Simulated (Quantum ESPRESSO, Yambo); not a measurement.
# A GW chain in Yambo: CsI (Pm-3m), part 2 of 2

Wanted: ground state, empty states, screening and self-energy for CsI (Pm-3m).

Quantum ESPRESSO 7.5 and Yambo 5.3.0; PBE and many-body steps on it, plane waves. Known limits of the many-body steps: not at the basis limit; no spin-orbit coupling.

So far. Step 3 (Bands along the symmetry lines): The gap is 3.887 eV, as in the run before at this level. Step 4 (Empty states on the mesh, 4×4×4 mesh, 157 bands): On this mesh the gap is 3.887 eV.

## Step 5: Conversion and set-up

This step: Yambo 5.3.0; conversion and set-up on PBE, plane waves, norm-conserving pseudopotentials.

The states are converted to the many-body program's format and the q mesh is built.

Launch:

```
$ (cd o/x.save; p2y > p2y.log; mv SAVE ../..); yambo > setup.log
```

The program printed:

```text
 Yambo, version 5.3.0

 [02] CORE Variables Setup
 =========================

  [02.01] Unit cells
  ==================

  Cell kind             :  CUB
  Atoms in the cell     :  Cs  I
  number of Cs atoms    :  1
  number of I  atoms    :  1

  List of atomic masses
  Mass of Cs    :  132.9100
  Mass of I     :  126.9000

  List of atomic coordinates    : [cc]
  Cs1       :  0.000000  0.000000  0.000000  order 1
  I1       :  4.314906  4.314906  4.314906  order 2

  Alat factors          :  8.629812  8.629812  8.629812 [a.u.]
  Direct lattice volume :  642.6937 [a.u.]
  Direct lattice vectors:  A[ 1 ]  A[ 2 ]  A[ 3 ]
   A[ 1 ]:  1.000000  0.000000  0.000000  [iru]
   8.629812  0.000000  0.000000  [cc]
   A[ 2 ]:  0.000000  1.000000  0.000000  [iru]
   0.000000  8.629812  0.000000  [cc]
   A[ 3 ]:  0.000000  0.000000  1.000000  [iru]
   0.000000  0.000000  8.629812  [cc]

  Recip. lattice volume :  0.385954 [a.u.]
  Recip. lattice vectors:  B[ 1 ]  B[ 2 ]  B[ 3 ]
   B[ 1 ]:  1.000000  0.000000  0.000000  [iku]
   0.728079  0.000000  0.000000  [cc]
   B[ 2 ]:  0.000000  1.000000  0.000000  [iku]
   0.000000  0.728079  0.000000  [cc]
   B[ 3 ]:  0.000000  0.000000  1.000000  [iku]
   0.000000  0.000000  0.728079  [cc]

  [02.02] Symmetries
  ==================

  Inversion symmetry    : yes
  Spatial inversion     : yes
  Inversion index       :  25
  K-space Time-reversal : no
  Magnetic symmetries   : no
  Group table correct   : yes
  Symmetries units      :  [cc]

   [S  1]:  1.000000  0.000000  0.000000  0.000000  1.000000  0.000000  0.000000  0.000000  1.000000
   [S  2]: -1.000000  0.000000  0.000000  0.000000 -1.000000  0.000000  0.000000  0.000000  1.000000
   [S  3]: -1.000000  0.000000  0.000000  0.000000  1.000000  0.000000  0.000000  0.000000 -1.000000
[...]
[... 36 further rows ...]
   [S 47]:  0.000000  1.000000  0.000000  0.000000  0.000000 -1.000000  1.000000  0.000000  0.000000
   [S 48]:  0.000000 -1.000000  0.000000  0.000000  0.000000  1.000000  1.000000  0.000000  0.000000

  [02.03] Reciprocal space
  ========================

  nG shells         :   480
  nG charge         :   57555
  nG WFs            :   8816
  nC WFs            :   7224
  G-vecs. in first 48 shells:  [ Number ]
     1    7   19   27   33   57   81   93  123
    147   171   179   203   251   257   305   341   365
    389   437   461   485   515   587   619   691   739
[...]
1575  1647  1743
  ...
  Shell energy in first 48 shells:  [ mHa ]
[...]
8481.59      8746.63      9011.68      9276.73      9541.78      9806.83      10071.9      10602.0      10867.0
    11132.1      11397.1      11662.2      11927.2      12192.3      12722.4      12987.4      13252.5      13517.5
    13782.6      14047.6      14312.7
  ...

  [02.04] K-grid lattice
  ======================

  Compatible Grid is   : 3D
[...]
BZ  K-points                                      :   64

  K/Q-points units:
  rlu = crystal or reduced units; cc = cartesian coordinates; iku = interal k-units

  K [ 1]         [rlu]:  0.000000  0.000000  0.000000
         WF components:   7123
  K [ 2]         [rlu]:  0.000000  0.000000  0.250000
         WF components:   7156
  K [ 3]         [rlu]:  0.000000  0.000000 -0.500000
         WF components:   7224
[...]
K [ 8]         [rlu]:  0.250000  0.250000 -0.500000
[...]
K [ 9]         [rlu]:  0.250000 -0.500000 -0.500000
         WF components:   7180
  K [10]         [rlu]: -0.500000 -0.500000 -0.500000
         WF components:   7208

  [02.05] Energies & Occupations
  ==============================

  [X] === General ===
  [X] Electronic Temperature                        :  0.000000  0.000000 [eV K]
  [X] Bosonic    Temperature                        :  0.000000  0.000000 [eV K]
  [X] Finite Temperature mode                       : no
  [X] El. density                                   :  0.35700E+24 [cm-3]
  [X] Fermi Level                                   :  4.500338 [eV]

  [X] === Gaps and Widths ===
  [X] Conduction Band Min                           :  3.887360 [eV]
  [X] Valence Band Max                              :  0.000000 [eV]
  [X] Filled Bands                                  :  17
  [X] Empty Bands                                   :   18  157
  [X] Direct Gap                                    :  3.972814 [eV]
  [X] Direct Gap localized at k                     :  1
  [X] Indirect Gap                                  :  3.887360 [eV]
  [X] Indirect Gap between kpts                     :   6   1
  [X] Last valence band width                       :  1.295029 [eV]
  [X] 1st conduction band width                     :  3.311567 [eV]

  E @ K [ 1]:  [eV]
  -173.5731 -120.4303 -120.4303 -120.4303  -42.8164  -42.8164  -42.8164  -42.8027
  -42.80275 -20.37925 -10.66662  -7.07644  -7.07644  -7.07644  -0.08545  -0.08545
   -0.08545   3.88736   4.20800   4.20800   7.79727   7.79727   7.79727  10.27317
[...]
occ @ K [ 1]
[...]
E @ K [ 2]:  [eV]
[...]
occ @ K [ 2]
[...]
E @ K [ 3]:  [eV]
[...]
occ @ K [ 3]
[...]
E @ K [ 8]:  [eV]
[...]
occ @ K [ 8]
[...]
E @ K [ 9]:  [eV]
[...]
occ @ K [ 9]
[...]
E @ K [10]:  [eV]
[...]
occ @ K [10]
[...]
0.000000  0.000000  0.000000  0.000000  0.000000  0.000000  0.000000  0.000000
   0.000000  0.000000  0.000000  0.000000  0.000000  0.000000  0.000000  0.000000

 [03] Transferred momenta grid and indexing
 ==========================================

 IBZ Q-points                                      :  10
 BZ  Q-points                                      :   64

 K/Q-points units:
 rlu = crystal or reduced units; cc = cartesian coordinates; iku = interal k-units

 Q [ 1]         [rlu]:  0.000000  0.000000  0.000000
 Q [ 2]         [rlu]:  0.000000  0.000000  0.250000
 Q [ 3]         [rlu]:  0.000000  0.000000 -0.500000
[...]
Q [ 8]         [rlu]:  0.250000  0.250000 -0.500000
 Q [ 9]         [rlu]:  0.250000 -0.500000 -0.500000
 Q [10]         [rlu]: -0.500000 -0.500000 -0.500000

  [03.01] X indexes
  =================

   [03.01.01] Sigma indexes
   ========================

 [06] Game Over & Game summary
```

## Step 6: Screening and self-energy, 4×4×4 mesh, 157 bands, screening to 149.7 eV

Now the one-shot GW correction: screening in the RPA, then the self-energy of the levels asked for.

This step: G0W0 on PBE, plane waves, norm-conserving pseudopotentials.

gw1.in

```
HF_and_locXC
gw0
dyson
ppa
em1d
rim_cut
RandQpts= 1000000
RandGvec= 1 RL
EXXRLvcs= 76 Ry
VXCRLvcs= 304 Ry
Chimod= "HARTREE"
% BndsRnXp
 1 | 157 |
%
NGsBlkXp= 11 Ry
% LongDrXp
 1 | 1 | 1 |
%
% GbndRnge
 1 | 157 |
%
DysSolver= "n"
ExtendOut
PPAPntXp= 27.21138 eV
% QPkrange
 1 | 10 | 15 | 24 |
%
```

Launch:

```
$ OMP_NUM_THREADS=1 mpirun -n 4 yambo -F gw1.in -J gw1 -C gw1 > gw1.log
```

The program printed:

```text
 Yambo, version 5.3.0

 [02] CORE Variables Setup
 =========================

  [... cell, symmetries and grids as in the set-up ...]

  [02.05] Energies & Occupations
  ==============================

  [X] === General ===
  [X] Electronic Temperature                        :  0.000000  0.000000 [eV K]
  [X] Bosonic    Temperature                        :  0.000000  0.000000 [eV K]
  [X] Finite Temperature mode                       : no
  [X] El. density                                   :  0.35700E+24 [cm-3]
  [X] Fermi Level                                   :  4.500338 [eV]

  [X] === Gaps and Widths ===
  [X] Conduction Band Min                           :  3.887360 [eV]
  [X] Valence Band Max                              :  0.000000 [eV]
  [X] Filled Bands                                  :  17
  [X] Empty Bands                                   :   18  157
  [X] Direct Gap                                    :  3.972814 [eV]
  [X] Direct Gap localized at k                     :  1
  [X] Indirect Gap                                  :  3.887360 [eV]
  [X] Indirect Gap between kpts                     :   6   1
  [X] Last valence band width                       :  1.295029 [eV]
  [X] 1st conduction band width                     :  3.311567 [eV]

 [03] Transferred momenta grid and indexing
 ==========================================

 IBZ Q-points                                      :  10
 BZ  Q-points                                      :   64

 K/Q-points units:
 rlu = crystal or reduced units; cc = cartesian coordinates; iku = interal k-units

 Q [ 1]         [rlu]:  0.000000  0.000000  0.000000
 Q [ 2]         [rlu]:  0.000000  0.000000  0.250000
 Q [ 3]         [rlu]:  0.000000  0.000000 -0.500000
 Q [ 4]         [rlu]:  0.000000  0.250000  0.250000
 Q [ 5]         [rlu]:  0.000000  0.250000 -0.500000
 Q [ 6]         [rlu]:  0.000000 -0.500000 -0.500000
 Q [ 7]         [rlu]:  0.250000  0.250000  0.250000
 Q [ 8]         [rlu]:  0.250000  0.250000 -0.500000
 Q [ 9]         [rlu]:  0.250000 -0.500000 -0.500000
 Q [10]         [rlu]: -0.500000 -0.500000 -0.500000

 [04] Coloumb potential Random Integration (RIM)
 ===============================================

  [04.01] RIM initialization
  ==========================

  * Diagonal components only detected *

  8 x (sBL volume)        :  0.048244 [a.u.]
  sBZ random points       :  1000000
  Points outside the sBZ  :   7992674
  RL volume               :  0.385954 [a.u.]
  Integrated volume       :  0.386308 [a.u.]

  [04.02] RIM integrals
  =====================

  Gamma point sphere radius             :  0.066034 [a.u.]
  Points outside the sphere             :   799758
  [Int_sBZ(q=0) 1/q^2]*(Vol_sBZ)^(-1/3) =:  7.677921
                                 should be <:  7.795600

  Summary of Coulomb integrals for non-metallic bands |Q|[au] RIM/Bare

  Q [1] 0.100000E-4 0.984904 * Q [2] 0.182020 1.050352
  Q [4] 0.257415 1.048056 * Q [7] 0.315267 1.034451
  Q [3] 0.364040 1.019613 * Q [5] 0.407009 1.017752
  Q [8] 0.445856 1.015471 * Q [6] 0.514830 1.012155
  Q [9] 0.546059 1.010963 * Q [10] 0.630535 1.008585

 [05] Dipoles
 ============

  [05.01] Setup: observables and procedures
  =========================================

  [WARNING] [x,Vnl] slows the Dipoles computation. To neglect it rename the ns.kb_pp file

 [06] Dynamic Dielectric Matrix (PPA)
 ====================================

 [WR./gw1//ndb.pp]---------------------------------------------------------------
  Brillouin Zone Q/K grids (IBZ/BZ)                :   10   64   10   64
  RL vectors                                       :   8829 [WF]
  Coulomb cutoff potential                         : none
  Electronic Temperature                           :  0.000000 [K]
  Bosonic    Temperature                           :  0.000000 [K]
  PPA    diel. fun.  energies                      : Perdew, Burke & Ernzerhof(X)+Perdew, Burke & Ernzerhof(C)
  wavefunctions                                    : Perdew, Burke & Ernzerhof(X)+Perdew, Burke & Ernzerhof(C)
  Global Gauge                                     : length
  X matrix size                                    :   437
  X band range                                     :    1  157
  X e/h energy range                               : -1.000000 -1.000000 [eV]
  X Time ordering                                  : R
  X Hxc Kernel                                     : HARTREE
  X Drude frequency                                :  0.000000  0.000000
  X poles                                          :  100.0000 [o/o]
  RL vectors in the sum                            :   8829
  [r,Vnl] included                                 : yes
  Field direction                                  :  0.577350E-5  0.577350E-5  0.577350E-5
  BZ energy Double Grid                            : no
  BZ energy DbGd points                            : 0
  BZ Q point size factor                           : -1.000000
  X Optical Averaged directions                    : none

 [07] Local Exchange-Correlation + Non-Local Fock
 ================================================

 [VXC] Plane waves :   57555
 [EXS] Plane waves :   7153

 QP @ state[ 1 ] K range:   1  10
 QP @ state[ 1 ] b range:  15  24

 [xc] Functional : Perdew, Burke & Ernzerhof(X)+Perdew, Burke & Ernzerhof(C)
 [xc] LIBXC used to calculate xc functional
  PP Number of Atomic Species                      :  2
  NLCC RL compoments                               :   57555
  PP Number of Atomic Species                      :  2
  NLCC RL compoments                               :   57555

 [xc] E_xc :  -25.08192 [Ha]
      E_xc :  -50.16385 [Ry]

  Local XC kind (lXC) : Perdew, Burke & Ernzerhof(X)+Perdew, Burke & Ernzerhof(C)
  Non-Local XC kind (nlXC) : Hartree-Fock

  Corrections @ K [1] :  [eV]
 <15|nlXC|15> = -16.09344  0.55601E-17 <15|lXC|15> = -13.12568 -0.94408E-16
 <16|nlXC|16> = -16.09346  0.48696E-17 <16|lXC|16> = -13.12568 -0.94408E-16
 <17|nlXC|17> = -16.09339 -0.65536E-17 <17|lXC|17> = -13.12568  0.12848E-23
 <18|nlXC|18> = -3.927438 -0.13965E-17 <18|lXC|18> = -7.598695  0.47204E-16
 <19|nlXC|19> = -3.361523  0.13098E-19 <19|lXC|19> = -7.045202  0.94408E-16
 <20|nlXC|20> = -3.361524 -0.45178E-18 <20|lXC|20> = -7.045203  0.47204E-16
 <21|nlXC|21> = -4.468635  0.32004E-18 <21|lXC|21> = -9.212652  0.18882E-15
 <22|nlXC|22> = -4.468576  0.13751E-18 <22|lXC|22> = -9.212653 -0.14161E-15
 <23|nlXC|23> = -4.468658  0.10703E-17 <23|lXC|23> = -9.212652 -0.60803E-22
 <24|nlXC|24> = -3.869261  0.17562E-18 <24|lXC|24> = -8.645184 -0.18882E-15

  Corrections @ K [2] :  [eV]
[...]
Corrections @ K [3] :  [eV]
[...]
Corrections @ K [4] :  [eV]
[...]
Corrections @ K [5] :  [eV]
[...]
[... 4 further k-points ...]
  Corrections @ K [10] :  [eV]
[...]
<20|nlXC|20> = -3.727631 -0.82240E-19 <20|lXC|20> = -7.816015  0.17702E-16
 <21|nlXC|21> = -5.721376  0.10954E-17 <21|lXC|21> = -10.54651  0.47204E-16
 <22|nlXC|22> = -5.721363  0.21523E-18 <22|lXC|22> = -10.54651 -0.59005E-17
 <23|nlXC|23> = -5.721282 -0.25050E-18 <23|lXC|23> = -10.54651  0.69331E-16
 <24|nlXC|24> = -4.673270 -0.95056E-18 <24|lXC|24> = -10.13488  0.94408E-16

  [07.01] Hartree-Fock occupations report
  =======================================

  [Hartree-Fock] === General ===
  [Hartree-Fock] Electronic Temperature             :  0.000000  0.000000 [eV K]
  [Hartree-Fock] Bosonic    Temperature             :  0.000000  0.000000 [eV K]
  [Hartree-Fock] Finite Temperature mode            : no
  [Hartree-Fock] El. density                        :  0.35700E+24 [cm-3]
  [Hartree-Fock] Fermi Level                        :  4.500338 [eV]

  [Hartree-Fock] === Gaps and Widths ===
  [Hartree-Fock] Conduction Band Min                :  7.558617 [eV]
  [Hartree-Fock] Valence Band Max                   : -2.944766 [eV]
  [Hartree-Fock] Filled Bands                       :  17
  [Hartree-Fock] Empty Bands                        :   18  157
  [Hartree-Fock] Direct Gap                         :  10.61179 [eV]
  [Hartree-Fock] Direct Gap localized at k          :  1
  [Hartree-Fock] Indirect Gap                       :  10.50338 [eV]
  [Hartree-Fock] Indirect Gap between kpts          :   6   1
  [Hartree-Fock] Last valence band width            :  1.779997 [eV]
  [Hartree-Fock] 1st conduction band width          :  3.728635 [eV]

 [08] Dyson equation: Newton solver
 ==================================

  [08.01] G0W0 (W PPA)
  ====================

  [  GW  ] Bands range     :    1  157
  [GW/PPA] G damping       :  0.100000 [eV]

  QP @ state[ 1 ] K range:   1  10
  QP @ state[ 1 ] b range:  15  24

   Sc/G bands                                       :    1  157
   Sc/G damping                                     :  0.100000 ev
   Sc bands terminator                              : no
   Sx RL components                                 :   7153

   QP @ state[ 1 ] K range                          :   1  10
   QP @ state[ 1 ] b range                          :  15  24
   GF energies kind                                 : Perdew, Burke & Ernzerhof(X)+Perdew, Burke & Ernzerhof(C)
   GF WF`s kind                                     : Perdew, Burke & Ernzerhof(X)+Perdew, Burke & Ernzerhof(C)
   Xs energies kind                                 : Perdew, Burke & Ernzerhof(X)+Perdew, Burke & Ernzerhof(C)
   Xs WF`s kind                                     : Perdew, Burke & Ernzerhof(X)+Perdew, Burke & Ernzerhof(C)

 [11] Game Over & Game summary
```

This step gave:

```
G0W0 gap on the mesh                         : 5.649 eV
starting gap on the mesh                     : 3.887 eV
k of the valence top                         : 0, -0.5, -0.5
k of the conduction bottom                   : 0, 0, 0
least direct G0W0 gap on the computed points : 5.750 eV
Z at the valence top                         : 0.8181
Z at the conduction bottom                   : 0.8561
```

The gap on the mesh goes from 3.89 eV to 5.65 eV, a correction of +1.76 eV.

Limits: finite bands, cutoff and mesh; no spin-orbit coupling. v1 is the top filled band, c1 the lowest empty one. The levels before and after the correction (eV, zero at the valence-band top of each column):

```csv
,conduction bottom,valence top
Kohn-Sham,3.89,0.00
G0W0,5.65,0.00
```

|  | level | energy (eV) |
| --- | --- | --- |
| Kohn-Sham | Γ v3-v1 | -0.085 |
| Kohn-Sham | Γ c1 | 3.887 |
| Kohn-Sham | Γ c2-c3 | 4.208 |
| Kohn-Sham | Γ c4 | 7.797 |
| Kohn-Sham | (0 -0.5 -0.5) v3-v2 | -0.852 |
| Kohn-Sham | (0 -0.5 -0.5) v1 | 0.000 |
| Kohn-Sham | (0 -0.5 -0.5) c1 | 4.270 |
| Kohn-Sham | (0 -0.5 -0.5) c2 | 4.944 |
| Kohn-Sham | (0 -0.5 -0.5) c3-c4 | 6.131 |
| G0W0 | Γ v3-v1 | -0.101 |
| G0W0 | Γ c1 | 5.649 |
| G0W0 | Γ c2-c3 | 6.036 |
| G0W0 | Γ c4 | 10.120 |
| G0W0 | (0 -0.5 -0.5) v3-v2 | -1.004 |
| G0W0 | (0 -0.5 -0.5) v1 | 0.000 |
| G0W0 | (0 -0.5 -0.5) c1 | 6.074 |
| G0W0 | (0 -0.5 -0.5) c2 | 6.879 |
| G0W0 | (0 -0.5 -0.5) c3-c4 | 8.218 |

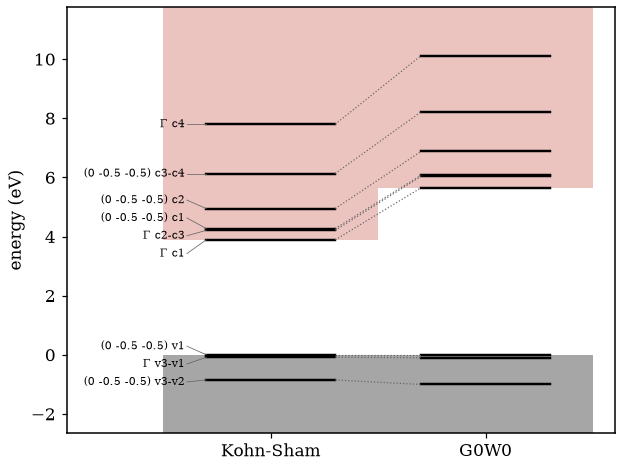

Levels before and after the correction. Shaded: valence and conduction bands.

## Step 7: Where the time went

Times are wall times on the hardware named with each run, good to a factor of about two.

| step | time | memory (GiB) |
| --- | --- | --- |
| ground state | 7.8 s | 0.35 |
| bands along the symmetry lines | 10 s | 0.3 |
| empty states on the mesh | 39 s | 0.6 |

## Step 8: Summary of results

```yaml
pbe_gap: 3.89 eV, indirect
g0w0_gap_on_the_mesh: 5.65 eV
gw_settings: 4×4×4 mesh, 157 bands, screening to 149.7 eV, Godby-Needs plasmon pole
known_limits: not at the basis limit; no spin-orbit coupling
```

**Reading.** G0W0 moves the gap on the mesh from 3.89 eV to 5.65 eV (+1.76 eV), with Z of 0.82 and 0.86 at the edges. The dearest step here is «screening and self-energy». Bands and cutoff are finite, so the gap is not at the basis limit. The miss can reach some tenths of an eV and take either sign; the mesh is an error of its own. The many-body steps are scalar-relativistic: spin-orbit coupling is not in them.

[Paths, hosts, dates, memory and timing lines, banners, echoed tables and standing remarks are left out of the program output.]

[Logs are printed without paths, hosts, clocks, repeated set-up lines and the standing remarks that a program may print on its own settings, such as how far it seeks lower states.]

[Runs of the session that timed out or met a known fault of the program may be left out.]

[Hosts, paths, dates, database ids (printed as entryN), source tags and the programs' standing remarks are cut or masked in the printed files.]
